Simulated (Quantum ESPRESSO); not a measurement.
**Core-hole calculation of the Mo L₃ edge in SrMoO3 (Pm-3m)**

What does one-electron theory with a core hole give for the Mo L₃ edge of SrMoO3 (Pm-3m)?

Method: X-ray absorption near-edge structure, plane-wave PAW PBEsol, one-electron final states by a Lanczos continued fraction, in Quantum ESPRESSO 7.5.

**1. Set-up**

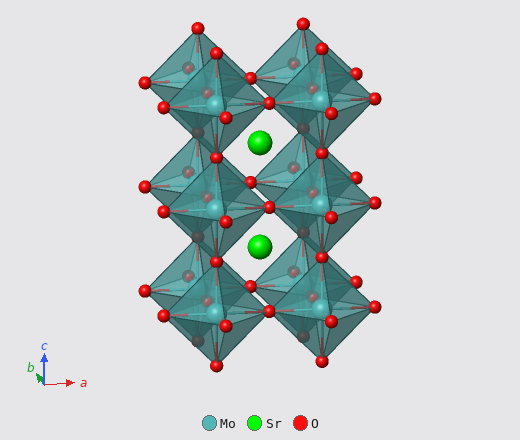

The cell as given, slightly off an axis (molybdenum teal, strontium green, oxygen red). 1×1×2 cells are drawn. Some periodic images of atoms are drawn too.

Coordinates:

```cif
data_structure
_symmetry_space_group_name_H-M 'Pm-3m'
_symmetry_Int_Tables_number 221
_cell_length_a 4.0806
_cell_length_b 4.0806
_cell_length_c 4.0806
_cell_angle_alpha 90.000
_cell_angle_beta 90.000
_cell_angle_gamma 90.000
_cell_volume 67.95
loop_
_atom_site_label
_atom_site_type_symbol
_atom_site_symmetry_multiplicity
_atom_site_Wyckoff_symbol
_atom_site_fract_x
_atom_site_fract_y
_atom_site_fract_z
_atom_site_occupancy
Mo1 Mo 1 a 0.00000 0.00000 0.00000 1
Sr1 Sr 1 b 0.50000 0.50000 0.50000 1
O1 O 3 d 0.00000 0.00000 0.50000 1
```

**2. The field without a hole**

A plain self-consistent run shows whether there is a gap, which decides the set-up of the core-hole run.

The PAW data sets are made with ld1.x, with reconstruction data.

Input file scf.in:

```
&control
   calculation='scf', prefix='x', pseudo_dir='../pp', outdir='tmp', tprnfor=.true.
/
&system
   ibrav=0, nat=5, ntyp=3, nbnd=26
   ecutwfc=51, ecutrho=360
   occupations='smearing', smearing='mv', degauss=0.015
/
&electrons
   conv_thr=5.0e-08, electron_maxstep=120
   mixing_beta=0.5
/
ATOMIC_SPECIES
Mo3 1.0 Mo.pbesol-spn-kjpaw.UPF
Sr 1.0 Sr.pbesol-spn-kjpaw.UPF
O 1.0 O.pbesol-n-kjpaw.UPF
CELL_PARAMETERS angstrom
  4.08057900 0.00000000 0.00000000
  0.00000000 4.08057900 0.00000000
  0.00000000 0.00000000 4.08057900
ATOMIC_POSITIONS crystal
Mo3  0.00000000 0.00000000 0.00000000
Sr   0.50000000 0.50000000 0.50000000
O    0.00000000 0.00000000 0.50000000
O    0.00000000 0.50000000 0.00000000
O    0.50000000 0.00000000 0.00000000
K_POINTS automatic
7 7 7 0 0 0
```

Run with:

```
$ OMP_NUM_THREADS=1 mpirun --oversubscribe --bind-to none -np 4 pw.x -nk 4 -in scf.in > scf.out
```

Log:

```text
     [... banner and references ...]
using ibrav=0 with symmetry is DISCOURAGED, use correct ibrav instead

     G-vector sticks info
     --------------------

     Using Slab Decomposition

     bravais-lattice index     =            0
     lattice parameter (alat)  =       7.7112  a.u.
     unit-cell volume          =     458.5239 (a.u.)^3
     number of atoms/cell      =            5
     number of atomic types    =            3
     number of electrons       =        42.00
     number of Kohn-Sham states=           26
     kinetic-energy cutoff     =      51.0000  Ry
     charge density cutoff     =     360.0000  Ry
     scf convergence threshold =      5.0E-08
     mixing beta               =       0.5000
     number of iterations used =            8  plain     mixing
     Exchange-correlation= SLA  PW   PSX  PSC
                           (   1   4  10   8   0   0   0)

     celldm(1)=   7.711177  celldm(2)=   0.000000  celldm(3)=   0.000000
     celldm(4)=   0.000000  celldm(5)=   0.000000  celldm(6)=   0.000000

     crystal axes: (cart. coord. in units of alat)
               a(1) = (   1.000000   0.000000   0.000000 )
               a(2) = (   0.000000   1.000000   0.000000 )
               a(3) = (   0.000000   0.000000   1.000000 )

     reciprocal axes: (cart. coord. in units 2 pi/alat)
               b(1) = (  1.000000  0.000000  0.000000 )
               b(2) = (  0.000000  1.000000  0.000000 )
               b(3) = (  0.000000  0.000000  1.000000 )

     PseudoPot. #1 for Mo:     Pseudo is Projector augmented-wave + core cor, Zval = 14.0

     PseudoPot. #2 for Sr:     Pseudo is Projector augmented-wave + core cor, Zval = 10.0

     ../pp/O.pbesol-n-kjpaw.UPF
     Pseudo is Projector augmented-wave + core cor, Zval =  6.0
     Shape of augmentation charge: PSQ
     Using radial grid of 1095 points,  4 beta functions with:
                l(1) =   0
                l(2) =   0
                l(3) =   1
                l(4) =   1
     Q(r) pseudized with 0 coefficients

     atomic species   valence    mass     pseudopotential
     Mo3              14.00     1.00000     Mo( 1.00)
     Sr               10.00     1.00000     Sr( 1.00)
     O                 6.00     1.00000     O ( 1.00)

     48 Sym. Ops., with inversion, found

   Cartesian axes

     site n.     atom                  positions (alat units)
         1        Mo3    tau(   1) = (   0.0000000   0.0000000   0.0000000  )
         2        Sr     tau(   2) = (   0.5000000   0.5000000   0.5000000  )
         3        O      tau(   3) = (   0.0000000   0.0000000   0.5000000  )
         4        O      tau(   4) = (   0.0000000   0.5000000   0.0000000  )
         5        O      tau(   5) = (   0.5000000   0.0000000   0.0000000  )

     number of k points=    20  Marzari-Vanderbilt smearing, width (Ry)=  0.0150
                       cart. coord. in units 2pi/alat
        k(    1) = (   0.0000000   0.0000000   0.0000000), wk =   0.0058309
        k(    2) = (   0.0000000   0.0000000   0.1428571), wk =   0.0349854
        k(    3) = (   0.0000000   0.0000000   0.2857143), wk =   0.0349854
        k(    4) = (   0.0000000   0.0000000   0.4285714), wk =   0.0349854
        k(    5) = (   0.0000000   0.1428571   0.1428571), wk =   0.0699708
[...]
k(   18) = (   0.2857143   0.2857143   0.4285714), wk =   0.1399417
        k(   19) = (   0.2857143   0.4285714   0.4285714), wk =   0.1399417
        k(   20) = (   0.4285714   0.4285714   0.4285714), wk =   0.0466472

     Dense  grid:    52923 G-vectors     FFT dimensions: (  48,  48,  48)

     Smooth grid:    22647 G-vectors     FFT dimensions: (  36,  36,  36)

     Initial potential from superposition of free atoms

     starting charge      41.9921, renormalised to      42.0000
     Starting wfcs are   30 randomized atomic wfcs
     Checking if some PAW data can be deallocated...

[...]
iteration #  2     ecut=    51.00 Ry     beta= 0.50
     Davidson diagonalization with overlap
     ethr =  3.66E-03,  avg # of iterations =  4.5

     total energy              =    -739.47346136 Ry
     estimated scf accuracy    <       2.03324059 Ry

     iteration #  3     ecut=    51.00 Ry     beta= 0.50
     Davidson diagonalization with overlap
     ethr =  3.66E-03,  avg # of iterations =  2.0

     total energy              =    -739.80236963 Ry
     estimated scf accuracy    <       0.09371215 Ry

     iteration #  4     ecut=    51.00 Ry     beta= 0.50
     Davidson diagonalization with overlap
     ethr =  2.23E-04,  avg # of iterations =  7.2

     total energy              =    -739.85756940 Ry
     estimated scf accuracy    <       0.01464958 Ry

     iteration #  5     ecut=    51.00 Ry     beta= 0.50
     Davidson diagonalization with overlap
     ethr =  3.49E-05,  avg # of iterations =  8.2

     total energy              =    -739.86181094 Ry
     estimated scf accuracy    <       0.00673445 Ry

[...]
total energy              =    -739.86269468 Ry
[...]
iteration # 17     ecut=    51.00 Ry     beta= 0.50
     Davidson diagonalization with overlap
     ethr =  1.80E-09,  avg # of iterations =  2.1

     total energy              =    -739.86269371 Ry
     estimated scf accuracy    <       0.00000147 Ry

     iteration # 18     ecut=    51.00 Ry     beta= 0.50
     Davidson diagonalization with overlap
     ethr =  1.80E-09,  avg # of iterations =  5.5

     total energy              =    -739.86269404 Ry
     estimated scf accuracy    <       0.00000280 Ry

     iteration # 19     ecut=    51.00 Ry     beta= 0.50
     Davidson diagonalization with overlap
     ethr =  1.80E-09,  avg # of iterations =  4.2

     End of self-consistent calculation

          k = 0.0000 0.0000 0.0000 (  2801 PWs)   bands (ev):

   -50.2464 -24.3796 -24.3796 -24.3796 -23.4712  -7.5879  -6.9366  -6.9366
    -5.4496  -5.4496  -5.4496   6.8843   6.8843   6.8843   8.3213   8.3213
     8.3213   8.8232   8.8232   8.8232  10.6282  10.6282  10.6282  13.8100
    13.8100  14.3554

          k = 0.0000 0.0000 0.1429 (  2849 PWs)   bands (ev):

   -50.2468 -24.3917 -24.3794 -24.3794 -23.4675  -7.5883  -6.9317  -6.8933
    -5.4448  -5.4448  -5.3612   6.5057   6.8630   6.8630   8.0028   8.0028
[...]
14.4456  14.8375

          k = 0.0000 0.0000 0.2857 (  2818 PWs)   bands (ev):

[...]
15.2932  15.6001

          k = 0.0000 0.0000 0.4286 (  2830 PWs)   bands (ev):

[...]
15.9764  16.1507

          k = 0.0000 0.1429 0.1429 (  2833 PWs)   bands (ev):

[...]
14.9237  15.1664

[...]
k = 0.2857 0.2857 0.4286 (  2833 PWs)   bands (ev):

[...]
16.6038  16.7935

          k = 0.2857 0.4286 0.4286 (  2831 PWs)   bands (ev):

[...]
16.6377  16.6978

          k = 0.4286 0.4286 0.4286 (  2836 PWs)   bands (ev):

   -50.2445 -24.4287 -24.4286 -24.4286 -23.4400  -6.5481  -6.4416  -6.4416
    -5.5804  -5.5804  -5.4949   4.7288   4.7288   4.9635   5.5427   5.6268
     5.6268   9.2178   9.2178   9.2905  13.7775  13.8115  13.8115  16.0577
    16.0577  16.0800

     the Fermi energy is    12.3687 ev

!    total energy              =    -739.86269446 Ry
     total all-electron energy =    -14899.546133 Ry
     estimated scf accuracy    <       0.00000002 Ry
     smearing contrib. (-TS)   =      -0.00188789 Ry
     internal energy E=F+TS    =    -739.86080657 Ry

     The total energy is F=E-TS. E is the sum of the following terms:
     one-electron contribution =     -79.00108636 Ry
     hartree contribution      =      64.78584634 Ry
     xc contribution           =     -59.51598435 Ry
     ewald contribution        =    -227.55185056 Ry
     one-center paw contrib.   =    -438.57773165 Ry

     convergence has been achieved in  19 iterations

     Forces acting on atoms (cartesian axes, Ry/au):

     atom    1 type  1   force =     0.00000000    0.00000000    0.00000000
     atom    2 type  2   force =     0.00000000    0.00000000    0.00000000
     atom    3 type  3   force =     0.00000000    0.00000000    0.00000000
     atom    4 type  3   force =     0.00000000    0.00000000    0.00000000
     atom    5 type  3   force =     0.00000000    0.00000000    0.00000000

     Total force =     0.000000     Total SCF correction =     0.000000

     XML data file, charge density, pseudopotentials, collected wavefunctions

=------------------------------------------------------------------------------=
   JOB DONE.
=------------------------------------------------------------------------------=
```

Wall time 25 s (4 MPI ranks of Intel Xeon Platinum 8488C (Sapphire Rapids), shared host); peak memory 0.13 GiB; 1.7 min of CPU time.

Absorbing atoms carry a label of their own (element plus a letter or digit), as the spectrum program needs them as separate species.

The mesh shows no gap, so the system is treated as a metal and the core electron is put at the Fermi level (neutral cell).

**3. Spectrum without a core hole, Mo atom 1**

This cheap baseline ignores the attraction of the hole: it shows the absorber's empty states as they are in the ground state.

The absorber has 6 O at 2.04 Å (octahedral, site symmetry m-3m).

Input file xspectra.in:

```
&input_xspectra
   calculation='xanes_dipole', edge='L3'
   prefix='x', outdir='tmp', xiabs=1, xe0=12.3687
   xonly_plot=.false., x_save_file='xanes.sav'
   xniter=3000, xcheck_conv=20, xerror=0.005
   xcoordcrys=.false., xepsilon(1)=1, xepsilon(2)=0, xepsilon(3)=0
/
&plot
   xnepoint=413, xemin=-10, xemax=45, terminator=.true., cut_occ_states=.true.
   xgamma=0.4
/
&pseudos
   filecore='../Mo.wfc'
/
&cut_occ
   cut_desmooth=0.1, cut_stepl=0.05, cut_stepu=0.05, cut_ierror=1e-5
/
6 6 6 0 0 0
```

Run with:

```
$ OMP_NUM_THREADS=1 mpirun --oversubscribe --bind-to none -np 4 xspectra.x -nk 4 -in xspectra.in > xspectra.out
```

Log:

```text
     [... banner and references ...]
Reading input_file

     calculation: xanes_dipole

     xepsilon  [cartesian coordinates]:   1.000000   0.000000   0.000000

     xonly_plot: FALSE
        => complete calculation: Lanczos + spectrum plot

     filecore (core-wavefunction file): ../Mo.wfc

     main plot parameters:
        cut_occ_states: TRUE
        gamma_mode:  constant
        -> using xgamma [eV]:  0.40
        xemin [eV]: -10.00
        xemax [eV]:  45.00
        xnepoint:  413
        xe0 [eV]:  12.368700 (energy zero read in input file)

[...]
Results of STEP 1 successfully written in x_save_file
     x_save_file name:
     ->  xanes.sav
     x_save_file version:  2

     ... End STEP 1 ...

     ... Begin STEP 2 ...

     The spectrum is calculated using the following parameters:
        xe0 [eV]:   12.3687
        the occupied states are elimintate from the spectrum
        xemin [eV]: -10.00
        xemax [eV]:  45.00
        xnepoint:  413
        constant broadening parameter [eV]:    0.400
        Core level energy [eV]:  -2520.
         (from electron binding energy of neutral atoms in X-ray data booklet)

     Cross-section successfully written in xanes.dat

     ... End STEP 2 ...

                                END JOB XSpectra
```

Wall time 78 s (4 MPI ranks); peak memory 0.11 GiB.

The core hole lives too briefly for so narrow a line (tabulated full width 1.8 eV). The run keeps xgamma small, and the tables are broadened afterwards: Lorentzian half width 0.89 eV up to 4 eV, rising linearly to 1.75 eV at 25 eV (not a setting of the program: the run's 0.4 eV curve was folded afterwards with a further Lorentzian).

The Mo L₃ spectrum, Mo atom 1, no core hole (energy from the energy zero of the input (xe0, at the border of filled and empty states); intensity scaled to a mean of 1 over the first 20 eV; folded afterwards to Lorentzian half width 0.89 eV up to 4 eV, rising linearly to 1.75 eV at 25 eV; the points at xe0, where the cut of filled states can leave a spike, are interpolated):

| E (eV) | intensity |
| --- | --- |
| -2.0 | 0.47 |
| -0.5 | 1.61 |
| 1.0 | 3.21 |
| 2.5 | 2.24 |
| 4.0 | 1.82 |
| 5.5 | 1.65 |
| 7.0 | 0.75 |
| 8.5 | 0.36 |
| 10.0 | 0.30 |
| 11.5 | 0.34 |
| 13.0 | 0.36 |
| 14.5 | 0.39 |
| 16.0 | 0.45 |
| 17.5 | 0.50 |
| 19.0 | 0.48 |
| 20.5 | 0.40 |
| 22.0 | 0.32 |
| 23.5 | 0.30 |
| 25.0 | 0.34 |
| 26.5 | 0.41 |
| 28.0 | 0.46 |
| 29.5 | 0.48 |
| 31.0 | 0.54 |

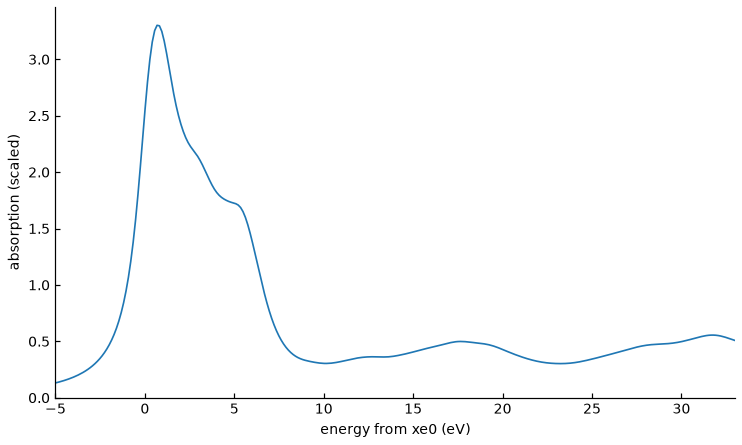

The Mo L₃ edge, Mo atom 1, no core hole: main maxima at 0.7 and 17.6 eV.

Main maxima below 30 eV (height): 0.7 eV (3.30) and 17.6 eV (0.50). At an L edge the dipole rule selects empty d (and weakly s) states on the absorber, and the strong line at the onset measures the empty part of its d band.

**4. Reference energy of the supercell**

The photon energy needs a difference of total energies, so the cell and mesh of the coming hole run are first run without a hole.

Input file scf.in:

```
&control
   calculation='scf', prefix='x', pseudo_dir='../pp', outdir='tmp', tprnfor=.true.
/
&system
   ibrav=0, nat=10, ntyp=3, nbnd=52
   ecutwfc=51, ecutrho=360
   occupations='smearing', smearing='mv', degauss=0.015
/
&electrons
   conv_thr=1.0e-07, electron_maxstep=120
   mixing_beta=0.5
/
ATOMIC_SPECIES
Mo 1.0 Mo.pbesol-spn-kjpaw.UPF
Sr 1.0 Sr.pbesol-spn-kjpaw.UPF
O 1.0 O.pbesol-n-kjpaw.UPF
CELL_PARAMETERS angstrom
  4.08057900 0.00000000 4.08057900
  0.00000000 4.08057900 4.08057900
  0.00000000 -4.08057900 4.08057900
ATOMIC_POSITIONS crystal
Mo   0.00000000 0.00000000 0.00000000
Mo   0.00000000 0.50000000 0.50000000
Sr   0.50000000 0.25000000 0.75000000
Sr   0.50000000 0.75000000 0.25000000
O    0.00000000 0.25000000 0.25000000
O    0.00000000 0.75000000 0.75000000
O    0.00000000 0.25000000 0.75000000
O    0.00000000 0.75000000 0.25000000
O    0.50000000 0.75000000 0.75000000
O    0.50000000 0.25000000 0.25000000
K_POINTS automatic
6 6 6 0 0 0
```

Run with:

```
$ OMP_NUM_THREADS=1 mpirun --oversubscribe --bind-to none -np 4 pw.x -nk 4 -in scf.in > scf.out
```

Log:

```text
     [... banner and references ...]
[banner, memory and clock lines left out]
Found identity + (  0.0000 -0.5000 -0.5000) symmetry
     This is a supercell, fractional translations are disabled
     using ibrav=0 with symmetry is DISCOURAGED, use correct ibrav instead

     G-vector sticks info

     bravais-lattice index     =            0
     lattice parameter (alat)  =      10.9053  a.u.
     unit-cell volume          =     917.0478 (a.u.)^3
[...]
atom    3 type  2   force =     0.00000000    0.00000000    0.00000000
[...]
atom    9 type  3   force =    -0.00000500   -0.00000000   -0.00000000
     atom   10 type  3   force =     0.00000500   -0.00000000   -0.00000000

     Total force =     0.000012     Total SCF correction =     0.000080
     SCF correction compared to forces is large: reduce conv_thr to get better values

     XML data file, charge density, pseudopotentials, collected wavefunctions
[key lines of the parts left out:]
!    total energy              =   -1479.73199251 Ry
the Fermi energy is    12.4710 ev
convergence has been achieved in  16 iterations
```

It took 61 s on 4 MPI ranks; peak memory 0.24 GiB.

Reference energy: -405437.395 eV with the cores included.

**5. The atom with a core hole**

The frozen core must hold the hole, so the absorber gets a data set of its own.

Input file Mo.pbesol-spn-kjpaw-2pch.ld1.in:

```
&input
   title='Mo', zed=42., rel=1, iswitch=3, dft='PBESOL',
   config='1s2 2s2 2p5 3s2 3p6 3d10 4s2 4p6 5s2 5p0 4d5'
/
&inputp
   file_pseudopw='Mo.pbesol-spn-kjpaw-2pch.UPF', author='',
   lpaw=.true.,
   pseudotype=3,
   lloc=-1,
   rcloc=1.4,
   which_augfun='PSQ',
   rmatch_augfun_nc=.true.,
   nlcc=.true.,
   new_core_ps=.true.,
   rcore=1.2,
   tm=.true.,
   zval=15,
   lgipaw_reconstruction=.true., use_paw_as_gipaw=.true.
/
6
4S  1  0  2.00  0.00  1.10  1.15  0.0
5S  2  0  2.00  0.00  1.10  1.15  0.0
4P  2  1  6.00  0.00  1.00  1.60  0.0
5P  3  1  0.00  -2.50  1.00  1.60  0.0
4D  3  2  5.00  0.00  1.30  1.60  0.0
4D  3  2  0.00  1.00  1.30  1.60  0.0
```

Run with:

```
$ ld1.x < Mo.pbesol-spn-kjpaw-2pch.ld1.in > Mo.pbesol-spn-kjpaw-2pch.ld1.out
```

Log:

```text
     [... banner and references ...]
PAW data will be used for GIPAW calculation
     --------------------------- All-electron run ----------------------------

     Mo
     scalar relativistic calculation

     atomic number is 42.00
     dft =PBESOL   lsd =0 sic =0 latt =0  beta=0.20 tr2=1.0E-14
     Exchange-correlation= PBESOL
                           (   1   4  10   8   0   0   0)
     mesh =1229 r(mesh) = 100.71859 a.u. xmin = -7.00 dx = 0.01250
     1 Ry =  13.60569312 eV, c = 137.03599908

     n l     nl                  e(Ry)          e(Ha)          e(eV)
     1 0     1S 1( 2.00)     -1467.4467      -733.7234    -19965.6301
     2 0     2S 1( 2.00)      -212.2516      -106.1258     -2887.8300
     2 1     2P 1( 5.00)      -191.3109       -95.6554     -2602.9168
[...]
3 2     3D 1(10.00)       -18.5525        -9.2762      -252.4196
[...]
final scf error:  2.7E-15 reached in  35 iterations

     Etot =   -7905.768517 Ry,   -3952.884258 Ha, -107563.460339 eV

     Ekin =    8153.366478 Ry,    4076.683239 Ha,  110932.202218 eV
     Encl =  -19014.064294 Ry,   -9507.032147 Ha, -258699.523805 eV
     Eh   =    3189.383293 Ry,    1594.691646 Ha,   43393.770330 eV
     Exc  =    -234.453993 Ry,    -117.226997 Ha,   -3189.909083 eV

     normalization and overlap integrals

     s(1S/1S) =  1.000000  <r> =   0.0352  <r2> =    0.0017  r(max) =   0.0229
     s(1S/2S) = -0.009093
     s(1S/3S) = -0.003709
     s(1S/4S) = -0.001542
[...]
s(2S/2S) =  1.000000  <r> =   0.1527  <r2> =    0.0275  r(max) =   0.1287
[...]
s(2P/2P) =  1.000000  <r> =   0.1327  <r2> =    0.0215  r(max) =   0.1028
     s(2P/3P) = -0.001849
     s(2P/4P) = -0.000679
     s(2P/5P) = -0.000145
[...]
Encl =  -19014.064294 Ry,   -9507.032147 Ha, -258699.523805 eV
     Eh   =    3189.383293 Ry,    1594.691646 Ha,   43393.770330 eV
     Exc  =    -234.453993 Ry,    -117.226997 Ha,   -3189.909083 eV

     normalization and overlap integrals

[...]
s(3S/5S) = -0.000170
[...]
s(3P/5P) = -0.000102
     s(3D/3D) =  1.000000  <r> =   0.3989  <r2> =    0.1908  r(max) =   0.3127
     s(3D/4D) = -0.000273
     s(4S/4S) =  1.000000  <r> =   1.0709  <r2> =    1.3000  r(max) =   0.9630
     s(4S/5S) = -0.000097
     s(4P/4P) =  1.000000  <r> =   1.1819  <r2> =    1.6019  r(max) =   1.0251
     s(4P/5P) = -0.000057
     s(5S/5S) =  1.000000  <r> =   3.3334  <r2> =   12.7554  r(max) =   2.7866
     s(5P/5P) =  1.000000  <r> =   4.7462  <r2> =   26.6348  r(max) =   3.6687
     s(4D/4D) =  1.000000  <r> =   1.7067  <r2> =    3.5845  r(max) =   1.2679

     ------------------------ End of All-electron run ------------------------

     ---------------------- Testing the pseudopotential ----------------------

     Mo
     scalar relativistic calculation

     atomic number is 42.00   valence charge is 15.00
     dft = SLA  PW   PSX  PSC   lsd =0 sic =0 latt =0  beta=0.20 tr2=1.0E-14
     mesh =1229 r(mesh) = 100.71859 xmin = -7.00 dx = 0.01250

     n l     nl             e AE (Ry)        e PS (Ry)    De AE-PS (Ry)
[...]
2 1     4P   1( 6.00)       -3.27686       -3.27682       -0.00004
     3 2     4D   1( 5.00)       -0.51309       -0.51306       -0.00002

     eps = 6.4E-15  iter = 20

     Etot =   -7905.768517 Ry,   -3952.884258 Ha, -107563.460339 eV
     Etotps =  -372.766500 Ry,    -186.383250 Ha,   -5071.746599 eV

     Ekin =     222.659670 Ry,     111.329835 Ha,    3029.439135 eV
     Encl =    -493.365870 Ry,    -246.682935 Ha,   -6712.584620 eV
     Ehrt =     132.393966 Ry,      66.196983 Ha,    1801.311675 eV
     Ecxc =    -234.454266 Ry,    -117.227133 Ha,   -3189.912789 eV
     (Ecc =      -1.767554 Ry,      -0.883777 Ha,     -24.048802 eV)

     ---------------------- End of pseudopotential test ----------------------
```

Run time: 1.1 s. Hardware: 1 MPI rank; peak memory 0.13 GiB.

(Part 1 of 3 ends here.)

[Banner, clock and machine lines of the logs are left out without a mark of their own.]

[Logs are printed without paths, hosts, clocks, repeated set-up lines and the standing remarks that a program may print on its own settings, such as how far it seeks lower states.]

[Hosts, paths, dates, database ids (printed as entryN), source tags and the programs' standing remarks are cut or masked in the printed files.]

[Lists of maxima count a maximum above −3 eV only where it reaches 4 % of the highest in the window and stands out from its surroundings by 2 % of it (1.5 % where it reaches 55 %); shoulders and weaker maxima are passed over, and of the rest the first, up to two pre-edge ones and the few strongest are named.]
